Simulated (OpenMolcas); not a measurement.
# Ce²⁺ among point charges: CASSCF levels and susceptibility, part 2 of 2

Aim: the splitting of the states of Ce²⁺ in the field of 3 point charges, its lowest levels with spin-orbit coupling and its magnetic susceptibility.

OpenMolcas 26.06; ANO-RCC-VDZP, DKH2, active space 2 electrons in 7 orbitals (4f), orbitals: highest spin of each parity. Surroundings: 3 point charges of -0.5 e arranged as a planar triangle (D3h), 2.6 Å from the ion. The active orbitals were held to one l. Earlier steps stand in the parts before.

### 5 State interaction with spin-orbit coupling

Contents of a.inp:

```
&RASSI
NrOfJobIphs=2 21 27
1 2 3 4 5 6 7 8 9 10 11 12 13 14 15 16 17 18 19 20 21
1 2 3 4 5 6 7 8 9 10 11 12 13 14 15 16 17 18 19 20 21 22 23 24 25 26 27
IphNames
JOB001
JOB002
EJob
SpinOrbit
DIPRint=1.0
SOCoupling=1000.0
Subsets=2
Property=9
'ANGMOM' 1 'ANGMOM' 2 'ANGMOM' 3 'MLTPL  1' 1 'MLTPL  1' 2 'MLTPL  1' 3
'AMFI' 1 'AMFI' 2 'AMFI' 3
SOProperty=3
'ANGMOM' 1 'ANGMOM' 2 'ANGMOM' 3
```

Run with:

```console
$ OMP_NUM_THREADS=1 MOLCAS_MEM=2252 MOLCAS_PROJECT=a pymolcas a.inp > a.log
```

The log of the run:

```text
SPIN-FREE ENERGIES:
  (Shifted by EMIN (a.u.) =      -8853.3290042082)

 SF State       Relative EMIN(au)   Rel lowest level(eV)    D:o, cm**(-1)      L_eff

     1             0.0000000000        0.0000000000              0.0000         5.0
     2             0.0002158574        0.0058737793             47.3752         5.0
     3             0.0002158574        0.0058737793             47.3752         5.0
     4             0.0009389905        0.0255512330            206.0846         5.0
     5             0.0009389905        0.0255512330            206.0846         5.0
     6             0.0021626878        0.0588497339            474.6551         5.0
     7             0.0024525475        0.0667372172            538.2720         5.0
     8             0.0041363216        0.1125550434            907.8176         5.0
     9             0.0041363216        0.1125550434            907.8176         5.0
    10             0.0056892237        0.1548116627           1248.6403         5.0
    11             0.0056892237        0.1548116627           1248.6403         5.0
    12             0.0240310223        0.6539174289           5274.1998         3.0
    13             0.0242374492        0.6595345910           5319.5052         3.0
    14             0.0255341429        0.6948194239           5604.0966         3.0
    15             0.0255341429        0.6948194239           5604.0966         3.0
    16             0.0259397287        0.7058559779           5693.1124         3.0
    17             0.0259397287        0.7058559779           5693.1124         3.0
    18             0.0260477275        0.7087947746           5716.8154         3.0
    22             0.0268225657        0.7298791955           5886.8727         4.0
    23             0.0271619745        0.7391149785           5961.3643         4.0
    24             0.0271619745        0.7391149785           5961.3643         4.0
    25             0.0278143128        0.7568660082           6104.5360         4.0
    26             0.0278143128        0.7568660082           6104.5360         4.0
    27             0.0280821435        0.7641540539           6163.3181         4.0
    28             0.0285038658        0.7756297016           6255.8754         4.0
    29             0.0285145652        0.7759208472           6258.2237         4.0
    30             0.0285145652        0.7759208472           6258.2237         4.0
    31             0.0800819363        2.1791405004          17575.9535         2.0
    32             0.0800819363        2.1791405004          17575.9535         2.0
    33             0.0832977729        2.2666478730          18281.7480         2.0
    34             0.0832977729        2.2666478730          18281.7480         2.0
    35             0.0848281581        2.3082917758          18617.6287         2.0
    36             0.0947519011        2.5783305790          20795.6386         6.0
    37             0.0950360414        2.5860624308          20858.0002         6.0
    38             0.0950360414        2.5860624308          20858.0002         6.0
    39             0.0958976199        2.6095071754          21047.0948         6.0
    40             0.0958976199        2.6095071754          21047.0948         6.0
    41             0.0973077529        2.6478788491          21356.5832         6.0
    42             0.0974301421        2.6512092299          21383.4445         6.0
    43             0.0995519287        2.7089459824          21849.1228         6.0
Eigenvalues of complex Hamiltonian:
   -----------------------------------
  (Shifted by EMIN (a.u.) =      -8853.3290042082)

 SO State       Relative EMIN(au)   Rel lowest level(eV)    D:o, cm**(-1)     J-value

     1            -0.0086624430        0.0000000000              0.0000         4.0
     2            -0.0083444257        0.0086536905             69.7967         3.9
     3            -0.0083444258        0.0086536900             69.7967         3.9
     4            -0.0073246363        0.0364035738            293.6146         3.5
     5            -0.0073246364        0.0364035734            293.6146         3.5
     6            -0.0056866812        0.0809746026            653.1042         2.9
     7            -0.0054790654        0.0866241169            698.6706         2.9
     8            -0.0036399188        0.1366698461           1102.3166         1.6
     9            -0.0036399188        0.1366698460           1102.3166         1.6
    10            -0.0011381404        0.2047467035           1651.3935         5.0
    11            -0.0009008872        0.2112026921           1703.4646         4.9
    12            -0.0009008872        0.2112026930           1703.4646         4.9
    13            -0.0001706224        0.2310742111           1863.7392         4.6
    14            -0.0001706224        0.2310742104           1863.7392         4.6
    15             0.0009280141        0.2609696316           2104.8620         4.1
    16             0.0010988934        0.2656194962           2142.3657         4.1
    17             0.0024760131        0.3030928298           2444.6085         3.3
    18             0.0024760131        0.3030928298           2444.6085         3.3
    19             0.0040420211        0.3457060798           2788.3076         1.8
    20             0.0040420211        0.3457060798           2788.3076         1.8
    21             0.0066840938        0.4176005414           3368.1755         6.0
    22             0.0068524493        0.4221817267           3405.1253         5.9
    23             0.0068524493        0.4221817263           3405.1253         5.9
    24             0.0073871943        0.4367328786           3522.4882         5.7
    25             0.0073871943        0.4367328783           3522.4882         5.7
    26             0.0082300928        0.4596693153           3707.4831         5.2
    27             0.0084554229        0.4658008606           3756.9373         5.2
    28             0.0096531611        0.4983929764           4019.8104         4.6
    29             0.0096531611        0.4983929764           4019.8104         4.6
    30             0.0110978705        0.5377055235           4336.8875         3.6
    31             0.0110978705        0.5377055235           4336.8875         3.6
    32             0.0123625122        0.5721181777           4614.4443         2.0
    33             0.0123633445        0.5721408240           4614.6270         2.0
    34             0.0183421437        0.7348322384           5926.8217         1.0
    35             0.0183421437        0.7348322383           5926.8217         1.0
    36             0.0196318125        0.7699259161           6209.8713         1.8
    37             0.0196318125        0.7699259159           6209.8713         1.8
    38             0.0198774890        0.7766111133           6263.7911         2.0
    39             0.0227998625        0.8561329459           6905.1779         1.7
    40             0.0229317208        0.8597209944           6934.1175         1.7
    41             0.0235388612        0.8762421269           7067.3694         4.0
Weights of the five most important spin-orbit-free states for each spin-orbit state.

 SO State  Total energy (au)           Spin-free states, spin, and weights
 -------------------------------------------------------------------------------------------------------
    1        -0.008662       1 1.0  0.4477    2 1.0  0.2661    3 1.0  0.2661   22 0.0  0.0197   18 1.0  0.0004
    2        -0.008344       3 1.0  0.4360    1 1.0  0.2068    5 1.0  0.1662    4 1.0  0.1662   24 0.0  0.0194
    3        -0.008344       2 1.0  0.4360    1 1.0  0.2068    4 1.0  0.1662    5 1.0  0.1662   23 0.0  0.0194
    4        -0.007325       5 1.0  0.4106    6 1.0  0.2085    7 1.0  0.1944    3 1.0  0.0792    2 1.0  0.0792
    5        -0.007325       4 1.0  0.4106    6 1.0  0.2085    7 1.0  0.1944    3 1.0  0.0792    2 1.0  0.0792
    6        -0.005687       6 1.0  0.3699    8 1.0  0.2380    9 1.0  0.2380    5 1.0  0.0663    4 1.0  0.0663
    7        -0.005479       7 1.0  0.3601    9 1.0  0.2650    8 1.0  0.2650    5 1.0  0.0436    4 1.0  0.0436
    8        -0.003640      10 1.0  0.3533   11 1.0  0.3533    8 1.0  0.1246    9 1.0  0.0999    7 1.0  0.0258
    9        -0.003640      11 1.0  0.3533   10 1.0  0.3533    9 1.0  0.1246    8 1.0  0.0999    7 1.0  0.0258
   10        -0.001138       2 1.0  0.5000    3 1.0  0.5000   11 1.0  0.0000   10 1.0  0.0000   16 1.0  0.0000
   11        -0.000901       1 1.0  0.4974    4 1.0  0.2433    5 1.0  0.2433    3 1.0  0.0154    8 1.0  0.0002
   12        -0.000901       1 1.0  0.4974    5 1.0  0.2433    4 1.0  0.2433    2 1.0  0.0154    8 1.0  0.0002
```

These steps: 11 s of run time, 1 thread, shared host.

States without spin-orbit coupling:

```tsv
state	degeneracy	E (cm-1)	free-ion L (%)
3A2	1	0	H (99)
3E	2	47	H (99)
3E	2	206	H (99)
3A1	1	475	H (100)
3A2	1	538	H (99)
3E	2	908	H (100)
3E	2	1249	H (100)
3A1	1	5274	F (100)
3A2	1	5320	F (99)
3E	2	5604	F (99)
3E	2	5693	F (99)
3A2	1	5717	F (99)
1A1	1	5887	G (100)
1E	2	5961	G (100)
1E	2	6105	G (100)
1A1	1	6163	G (100)
1A2	1	6256	G (100)
1E	2	6258	G (100)
1E	2	17576	D (100)
1E	2	18282	D (100)
1A1	1	18618	D (100)
1A1	1	20796	I (100)
1E	2	20858	I (100)
1E	2	21047	I (100)
```

With spin-orbit coupling:

```tsv
E (cm-1)	Degeneracy	Label	2S+1	J	abs mJ (%)	g
0.0	1	A1	3	3.99	0 (100)	
69.8	2	E	3	3.99	1 (100)	0.00 0.00 1.75
293.6	2	E	3	4.01	2 (100)	0.00 0.00 3.50
653.1	1	A2	3	4.03	3 (100)	
698.7	1	A1	3	4.02	3 (100)	
1102	2	E	3	4.02	4 (100)	0.00 0.00 6.66
1651	1	A2	3	4.99	0 (100)	
1703	2	E	3	4.99	1 (100)	0.00 0.00 2.02
1864	2	E	3	4.99	2 (100)	0.00 0.00 4.03
2105	1	A1	3	4.99	3 (100)	
2142	1	A2	3	4.98	3 (100)	
2445	2	E	3	5.00	4 (100)	0.00 0.00 8.28
2788	2	E	3	5.01	5 (100)	0.00 0.00 10.46
3368	1	A1	3	5.98	0 (100)	
3405	2	E	3	5.98	1 (100)	0.00 0.00 2.24
3522	2	E	3	5.98	2 (100)	0.00 0.00 4.45
3707	1	A2	3	5.98	3 (100)	
3757	1	A1	3	5.97	3 (100)	
4020	2	E	3	5.98	4 (100)	0.00 0.00 9.05
4337	2	E	3	5.99	5 (100)	0.00 0.00 11.53
4614	1	A1	3	6.00	6 (100)	
4615	1	A2	3	6.00	6 (100)	
5927	2	E	3	2.03	2 (100)	0.00 0.00 2.44
6210	2	E	3	2.02	1 (100)	0.00 0.00 1.22
```

The table of states holds 24 of 32 computed; the rest, higher up, is left out. Labels of spin-orbit levels are those of the rotation subgroup (D3 for D3h). Principal g values are given for doublets only; a zero marks a field direction without first-order Zeeman splitting.

Powder χT (cm³ K/mol): 0.06 at 2 K, 0.16 at 5 K, 0.31 at 10 K, 0.62 at 20 K, 1.14 at 50 K, 1.36 at 100 K, 1.44 at 150 K, 1.49 at 200 K, 1.53 at 250 K, 1.56 at 300 K.

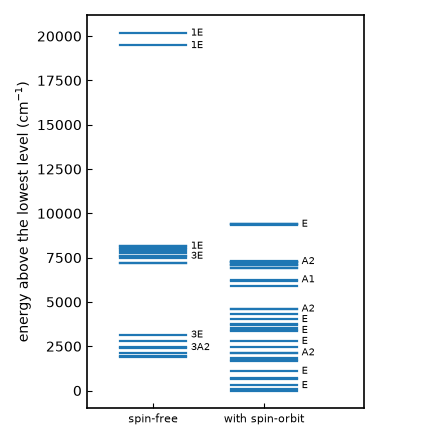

The states in the field without (left) and with (right) spin-orbit coupling.

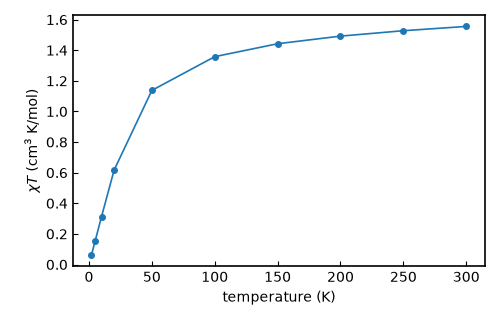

χT against temperature.

Stevens parameters of the J = 4 multiplet, 1102 cm⁻¹ wide (cm⁻¹): B20 = 2.312e+01, B40 = -2.282e-02, B60 = -4.375e-04, B66 = 8.743e-03.

### 6 Summary of results

What follows sums up all 2 parts.

| quantity | value |
| --- | --- |
| method | CASSCF |
| spin-free ground state | 3A2, 1-fold in its orbital part |
| first state of the same spin within the active space | 3E at 47.4 cm⁻¹ |
| lowest level | 1-fold A1 |
| next level | 69.8 cm⁻¹ |
| χT at 300 K | 1.56 cm³ K/mol |
| effective moment at 300 K | 3.53 μB |

The spin-free ground state (3A2) comes to 99 % from free-ion H terms and keeps the highest spin of the shell. The singlets rest on orbitals optimised for another spin in at least one step, which raises them against the optimised states. Not all states of the active space went into the spin-orbit step. This is an electrostatic model: the charges have no orbitals.

Run time: the OpenMolcas run behind this took 11 s on one thread (processor not recorded).
